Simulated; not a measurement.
# CdBrCl (model structure): what the settings do to the optical spectrum, part 2 of 2

How far do the settings move the optical read-outs of CdBrCl (model structure)? The structure is a model built here, which may or may not match a known phase.

DFT, PBE, plane-wave PAW, default files, scalar-relativistic, independent-particle optical response without local fields.

So far. Step 4 (Uniaxial strain, x -2.0 %): The static polarisability goes from 1.27 to 1.26 Å, the least direct gap goes from 3.09 to 3.22 eV, the onset goes from 3.37 to 3.40 eV and the strongest peak stays at 7.56 eV, at about the same cost. Step 5 (Spin-orbit coupling): The static polarisability goes from 1.27 to 1.28 Å, the least direct gap goes from 3.09 to 3.04 eV, the onset goes from 3.37 to 3.33 eV and the strongest peak goes from 7.56 to 7.51 eV, at 9.8 times the base run's time.

### 7. Functional PBEsol

Another local or semilocal functional on the same cell shows how much of the result is the choice of functional.

This step: DFT, PBEsol, plane-wave PAW, default files, scalar-relativistic, independent-particle optical response without local fields.

The input, input.yaml:

```yaml
crystal:
  lattice:
    - [4.2083203209, -0.0005963289, 0.0]
    - [0.0061053958, 4.0908342527, 0.0]
    - [0.0, 0.0, 29.7041433224]
  atoms:
    - { symbol: Cd, position: [0.005468378, 0.5045095764, 0.3153114994] }
    - { symbol: Br, position: [0.5054306789, 0.5038175196, 0.3691364087] }
    - { symbol: Cl, position: [0.0052748631, 0.0044258139, 0.2660431763] }
  periodic: [true, true, false]
kpoints:
  mp_grid: { grid: [6, 7, 1] }
scf:
  occupations: { method: fixed }
hamiltonian:
  xc: pbesol
  pseudopotentials: { kind: paw }
output:
  optics:
    e_range: [0, 15]
    de: 0.05
    sigma: 0.15
    nscf_kmesh: { grid: [12, 12, 1] }
    bands: { spectra_wanted_up_to: 15 }
```

Run with:

```
$ dft run input.yaml --threads 4 --pin off --max-ram 8192MiB --backend cpu --events-out ev --progress --plain --runs-dir out
```

Numbers of over 12 decimals in the logs are rounded to 6 here.

Log:

```text
[...]
Crystal: 3 atoms, lattice volume = 511.373 Å³
Basis set: ecut = 420 eV, 9957 PW (Γ)
Bands: 21, of which v1, the nominal top of the filled ones, is band 17 counted from 1 (16 counted from 0)
[...]
k-points: 22 of 42 (time reversal used)
[...]
SCF 1 converged in 11 iterations: F = -11983.988648 eV  dr2 = 3.00e-12
[...]
SCF converged after 11 iterations
Free energy (F): -11983.988648 eV
[...]
Fermi energy:    -7.258813 eV
[...]
(head of the table of spectra)
# eps_inf(xx yy zz) = 1.550434 1.491876 1.500605
# eps_inf_bands = all
# eps_inf_summed_bands(xx yy zz) = 1.531206 1.472461 1.481438
# eps_inf_completed(xx yy zz) = 1.550434 1.491876 1.500605
# k_sum = mesh_cells
# eps2_relative_error = 0.0089
# eps_inf_relative_error = 0.0052
# f_sum_n_eff(xx yy zz) = 16.660934 16.591980 16.702484 of n_electrons = 34.000000
# f_sum_n_eff_momentum_only(xx yy zz) = 16.486611 16.834452 16.713911
# n_bands = 86
# n_bands_set_by = photon_energy
# valid_up_to_ev = 20.678907
# evaluated_top_ev = 123.950000
# all_electron_strengths = true
# band_completion = completed
# lanczos_steps = 6
# wanted_up_to_ev = 15.000000
# change_inside_cells = 0.0003 (estimated)
```

The job ended after 2 min (4 threads of Intel Xeon Platinum 8375C at 2.90GHz (Ice Lake), shared host; peak memory 2.9 GiB).

Read-outs, printed or worked out from the files:

* static polarisability along x: 1.301 Å
* onset (0.5 % absorbance, or the direct gap if higher): 3.307 eV
* strongest absorbance peak: 7.523 eV
* peak absorbance: 10.75 %
* least direct gap on the mesh: 3.024 eV
* bands summed: 86
* spectra valid up to: 20.68 eV
* program's estimate of the k-sum error in Im epsilon: 0.89 %
* electrons in the f-sum: 16.66

The absorbance of the free sheet, E ∥ x has structure finer than the step of the table below, so its rows give means over 1 eV, whole bins alone (the curve runs from 0 to 15 eV). Peaks (eV: height): base run 4.8: 7.20, 7.5: 10.9, 8.3: 9.52, 9.3: 9.28, 10.2: 10.2, 11.9: 7.14; functional PBEsol 4.8: 7.32, 7.5: 10.7, 8.3: 9.52, 9.2: 9.26, 10.2: 10.5.

The runs together, line E ∥ x. Absorbance of the free sheet, E ∥ x against photon energy; means over each step:

```
photon energy (eV)  base run (%)  functional PBEsol (%)
                 2             0                      0
                 3         0.163                  0.278
                 4          2.82                   2.98
                 5          4.96                   4.89
                 6          3.51                   3.54
                 7          5.40                   5.93
                 8          8.60                   8.57
                 9          6.88                   6.78
                10          8.35                   8.45
                11          7.37                   7.12
                12          6.18                   6.12
                13          5.04                   5.05
                14          4.42                   4.33
```

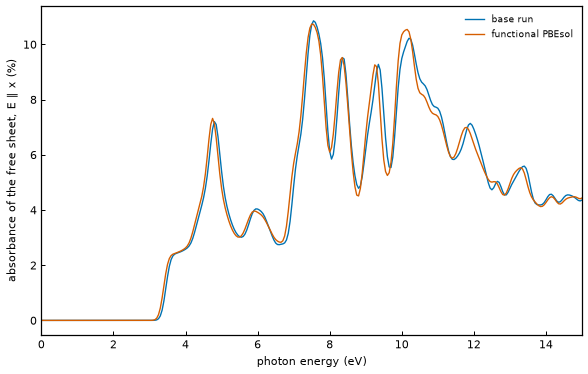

Absorbance of the free sheet, E ∥ x, plotted against photon energy.

The static polarisability goes from 1.27 to 1.30 Å, the least direct gap goes from 3.09 to 3.02 eV, the onset goes from 3.37 to 3.31 eV and the strongest peak goes from 7.56 to 7.52 eV, at about the same cost.

### 8. Functional LDA

The cell stays as it is, so only the potential changes with the functional.

This step: DFT, LDA, plane-wave PAW, default files, scalar-relativistic, independent-particle optical response without local fields.

Edit input.yaml of step 7 so:

```diff
@@ -15,3 +15,3 @@
 hamiltonian:
-  xc: pbesol
+  xc: lda
   pseudopotentials: { kind: paw }
```

Log:

```text
[...]
Crystal: 3 atoms, lattice volume = 511.373 Å³
Basis set: ecut = 420 eV, 9957 PW (Γ)
Bands: 21, of which v1, the nominal top of the filled ones, is band 17 counted from 1 (16 counted from 0)
[...]
k-points: 22 of 42 (time reversal used)
[...]
SCF 1 converged in 11 iterations: F = -11858.117681 eV  dr2 = 6.53e-13
[...]
SCF converged after 11 iterations
Free energy (F): -11858.117681 eV
[...]
Fermi energy:    -7.426777 eV
[...]
(head of the table of spectra)
# eps_inf(xx yy zz) = 1.575201 1.513635 1.517679
# eps_inf_bands = all
# eps_inf_summed_bands(xx yy zz) = 1.556069 1.494274 1.498590
# eps_inf_completed(xx yy zz) = 1.575201 1.513635 1.517679
# k_sum = mesh_cells
# eps2_relative_error = 0.0092
# eps_inf_relative_error = 0.0052
# f_sum_n_eff(xx yy zz) = 16.695764 16.620053 16.735303 of n_electrons = 34.000000
# f_sum_n_eff_momentum_only(xx yy zz) = 16.537159 16.886699 16.772045
# n_bands = 86
# n_bands_set_by = photon_energy
# valid_up_to_ev = 20.823395
# evaluated_top_ev = 123.850000
# all_electron_strengths = true
# band_completion = completed
# lanczos_steps = 6
# wanted_up_to_ev = 15.000000
# change_inside_cells = 0.0003 (estimated)
```

Wall time 2 min (4 threads); peak memory 2.9 GiB.

Numbers from this step:

| Property | Result |
| --- | --- |
| static polarisability along x | 1.360 Å |
| onset (0.5 % absorbance, or the direct gap if higher) | 3.143 eV |
| strongest absorbance peak | 9.883 eV |
| peak absorbance | 11.05 % |
| least direct gap on the mesh | 2.856 eV |
| spectra valid up to | 20.82 eV |
| program's estimate of the k-sum error in Im epsilon | 0.92 % |
| electrons in the f-sum | 16.70 |

The absorbance of the free sheet, E ∥ x has structure finer than the step of the table below, so its rows give means over 1 eV, whole bins alone (the curve runs from 0 to 15 eV). Peaks (eV: height): base run 4.8: 7.20, 7.5: 10.9, 8.3: 9.52, 9.3: 9.28, 10.2: 10.2, 11.9: 7.14; functional LDA 4.6: 7.32, 7.4: 10.6, 8.2: 8.71, 9.2: 9.42, 9.9: 11.0.

The runs together, line E ∥ x. Table of absorbance of the free sheet, E ∥ x by photon energy; means over each step:

```
photon energy (eV)  base run (%)  functional LDA (%)
                 2             0                   0
                 3         0.163               0.646
                 4          2.82                3.40
                 5          4.96                4.54
                 6          3.51                3.58
                 7          5.40                7.08
                 8          8.60                8.08
                 9          6.88                6.53
                10          8.35                8.99
                11          7.37                6.66
                12          6.18                5.82
                13          5.04                4.85
                14          4.42                4.11
```

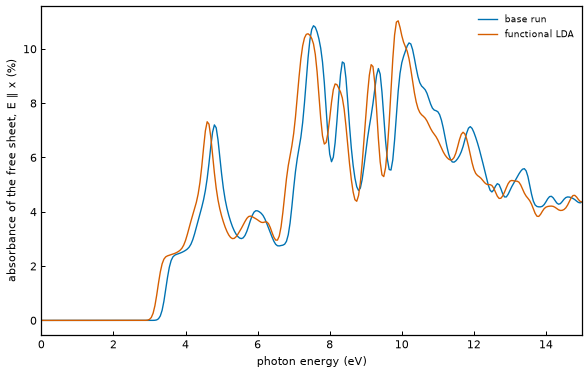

Absorbance of the free sheet, E ∥ x, plotted against photon energy.

The static polarisability goes from 1.27 to 1.36 Å, the least direct gap goes from 3.09 to 2.86 eV, the onset goes from 3.37 to 3.14 eV and the strongest peak, at 7.56 eV before, now lies at 9.88 eV (another peak of like height takes the lead), at about the same cost.

### 9. Cost and result

Missteps, static runs and runs along another axis are left out of this table.

Times are for 4 threads of Intel Xeon Platinum 8375C at 2.90GHz (Ice Lake), shared host. Results by setting:

```
no.                        run  strongest absorbance peak (eV)  static polarisability along x (Å)  least direct gap on the mesh (eV)  onset (0.5 % absorbance, or the direct gap if higher) (eV)     time  memory (GiB)
  1                   spectrum                           7.561                              1.274                              3.085                                                       3.369  2.1 min           2.9
  2  uniaxial strain, x -2.0 %                           7.555                              1.264                              3.220                                                       3.401    2 min           2.9
  3        spin-orbit coupling                           7.515                              1.280                              3.045                                                       3.326   20 min           7.0
  4          functional PBEsol                           7.523                              1.301                              3.024                                                       3.307    2 min           2.9
  5             functional LDA                           9.883                              1.360                              2.856                                                       3.143    2 min           2.9
```

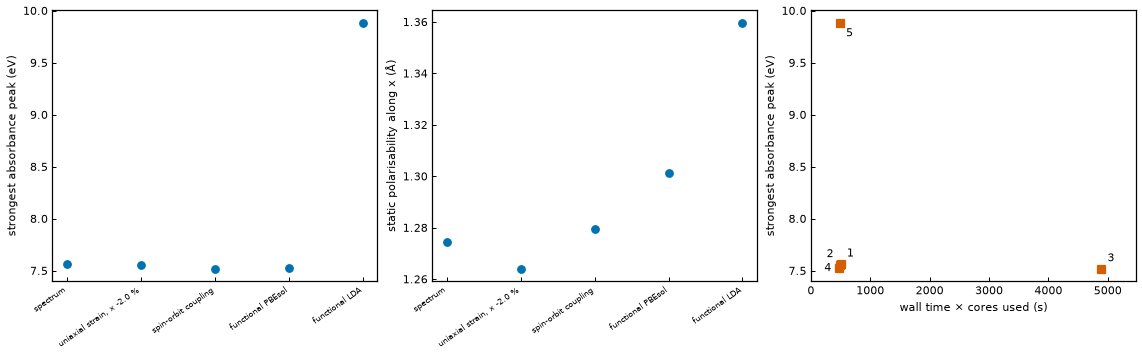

The series as plots; the last panel sets the first result against cost, with the runs numbered as in the table.

### 10. Summary of results

```json
{"static polarisability along x": "1.27 Å", "onset (0.5 % absorbance, or the direct gap if higher)": "3.37 eV", "strongest absorbance peak": "7.56 eV", "peak absorbance": "10.9 %"}
```

**Reading.** The static polarisability, missteps apart, moves most in “functional LDA” (+7 %) and “functional PBEsol” (+2 %). It changes by under 1 % in “uniaxial strain, x -2.0 %” and “spin-orbit coupling”. In the base run the highest peak of the absorbance is 10.9 % of normally incident light, at 7.56 eV (E ∥ x, up to 15 eV). Excitons and phonon-assisted transitions are missing, and so are local fields; PBE gaps are as a rule too small, which pulls the onset down and the polarisability up. In the base run ε includes the program's bounded estimate of what the bands above those summed add. In the base run the cell is 29.7 Å high, and the in-plane polarisability is (ε − 1) times that height over 4π; a run in another cell uses its own height.

[Logs are printed without paths, hosts, clocks, repeated set-up lines and the standing remarks that a program may print on its own settings, such as how far it seeks lower states.]

[Hosts, paths, dates, database ids (printed as entryN), source tags and the programs' standing remarks are cut or masked in the printed files.]
